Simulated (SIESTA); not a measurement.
## A series of single points on CaSe

System: CaSe (2 atoms in the cell).
Method: Kohn-Sham DFT of a periodic cell, PBE, PseudoDojo 0.4 standard, converted to PSML, no spin polarisation (SIESTA 5.4.2).

The 7 runs differ only in the geometry, by an even scaling of the cell at fixed fractional positions. The structure derives from an entry of the Crystallography Open Database.

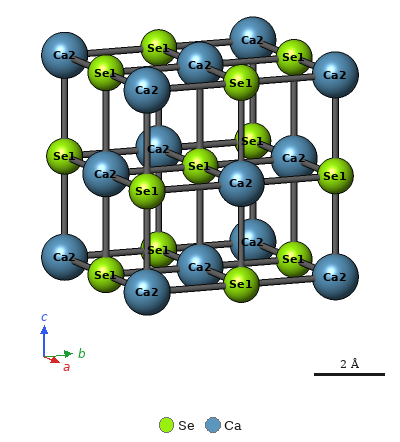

Figure 1. The structure of run 4 (ball-and-stick view of the cell 4 times as large as that of the calculation, set on its symmetry axes, seen slightly off an axis; atoms are numbered from 1 in the order of the input).

## Input of run 4
```
SystemName                      CaSe
SystemLabel                     CaSe
NumberOfSpecies                 2
NumberOfAtoms                   2
%block ChemicalSpeciesLabel
  1  34 Se
  2  20 Ca
%endblock ChemicalSpeciesLabel

UseStructFile                   true

%block kgrid.MonkhorstPack
    8   0   0  0.0
    0   8   0  0.0
    0   0   8  0.0
%endblock kgrid.MonkhorstPack
XC.Functional                   GGA
XC.Authors                      PBE
PAO.BasisSize                   DZP
PAO.EnergyShift                 0.002 Ry
Mesh.Cutoff                     800 Ry
OccupationFunction              FD
ElectronicTemperature           0.05 eV
MaxSCFIterations                120
SCF.MustConverge                false
SCF.Mixer.Method                Pulay
SCF.Mixer.Weight                0.25
SCF.Mixer.History               8
SCF.DM.Tolerance                5.0e-05
SCF.H.Tolerance                 1.0e-03 eV
WriteForces                     true
Charge.Mulliken                 end
%block PAO.Basis
  Ca 5
  n=3 0 1
    3.662
  n=4 0 2
    9.500 0.000
  n=3 1 1
    4.240
  n=4 1 1
    9.500
  n=3 2 1
    7.000
%endblock PAO.Basis
```

## File CaSe.STRUCT_IN of run 4
```
   0.0000000000     2.9560000000     2.9560000000
   2.9560000000     0.0000000000     2.9560000000
   2.9560000000     2.9560000000     0.0000000000
2
1  34    0.5000000000     0.5000000000     0.5000000000
2  20    0.0000000000     0.0000000000     0.0000000000
```

Command:
```bash
siesta < CaSe.fdf > CaSe.out 2>&1
```

Run 3 differs from it as follows:
```diff
-   0.0000000000     2.9560000000     2.9560000000
-   2.9560000000     0.0000000000     2.9560000000
-   2.9560000000     2.9560000000     0.0000000000
+   0.0000000000     2.9361604760     2.9361604760
+   2.9361604760     0.0000000000     2.9361604760
+   2.9361604760     2.9361604760     0.0000000000
```

## Results, with one run withheld

```csv
run,volume per atom (Å³),"free energy per atom, from the lowest run given (meV)",pressure (GPa),gap on the mesh (eV)
1,24.280,32.09,4.96,1.99
2,24.796,18.29,3.65,2.05
3,25.313,?,?,?
4,25.829,2.57,1.29,2.14
5,26.346,0.00,0.33,2.18
6,26.863,0.43,−0.56,2.22
7,27.379,3.65,−1.41,2.25
```

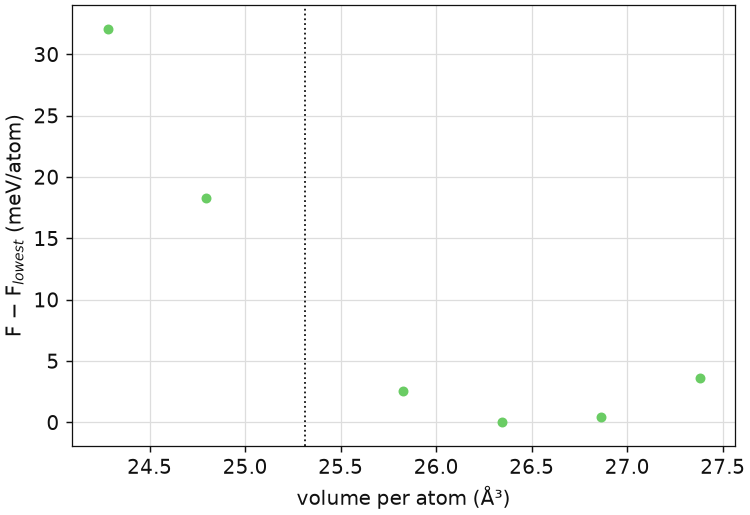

Figure 2. Free energy per atom of the runs given; the dotted line marks run 3.

What should run 3 give?

A cubic polynomial in V^(−2/3) (the Birch–Murnaghan form), fitted to the 6 runs given, misses them by at most 0.02 meV per atom. With x = V^(−2/3) − 0.11430 Å⁻², it reads F = 2.203 + 2577.8 x + 6.9363e+05 x² + 2.0291e+05 x³ (meV per atom). At run 3 it gives 8.56 meV per atom, and the run itself gives 8.56. The slope of the fit gives a pressure −dF/dV of 2.41 GPa there, and the run prints 2.43 GPa. The fit has its minimum at 26.523 Å³ per atom, where V d²F/dV² gives 47 GPa: the bulk modulus at this level, since symmetry fixes the shape and the positions. The gap on the mesh goes, without turning, from 1.99 eV in run 1 to 2.25 eV in run 7; run 3 has 2.09 eV. These are gaps of this functional on this mesh, which can miss the band edges; they aren't the measured gap.

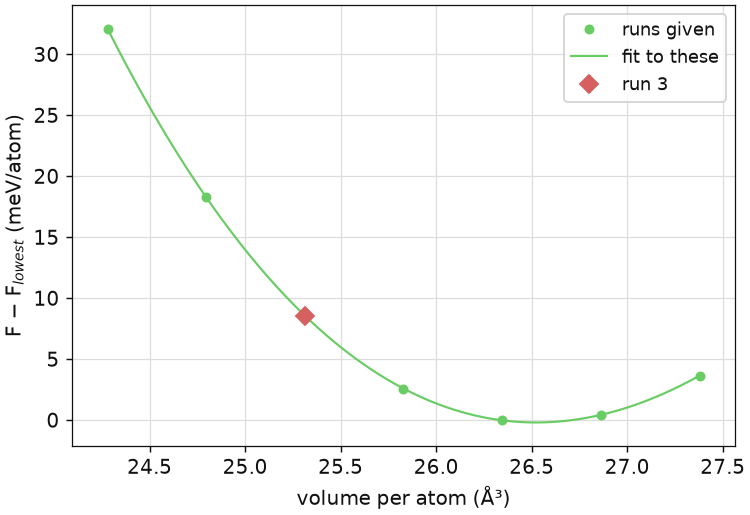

Figure 3. The fit and the withheld run.

## Some lines of the output (run 3)
```
[...]
outcell: Cell volume (Ang**3)        :     50.6255
stepf: Fermi-Dirac step function
siesta: Etot    =     -4355.835271
siesta: FreeEng =     -4355.835271
        iscf     Eharris(eV)        E_KS(eV)     FreeEng(eV)     dDmax    Ef(eV) dHmax(eV)
siesta: E_KS(eV) =            -4355.9523
siesta: E_KS - E_eggbox =     -4355.9523
siesta: Etot    =     -4355.952311
siesta: FreeEng =     -4355.952311
siesta:         Fermi =      -5.788579
siesta: Cell volume =         50.625504 Ang**3
    Orbital volume contribution        =           2.720152 eV
```

Notes: Points of doubt noted for this run: mulliken charges of long orbitals. With a small basis of atomic orbitals these values can differ much from converged plane-wave results.

Cost: 7 timed runs behind this (PBE single point; inputs of 2 atoms) took 69 to 91 s of wall time each (median 79 s), on one thread of Arm Neoverse N1. The hosts were shared with other jobs.
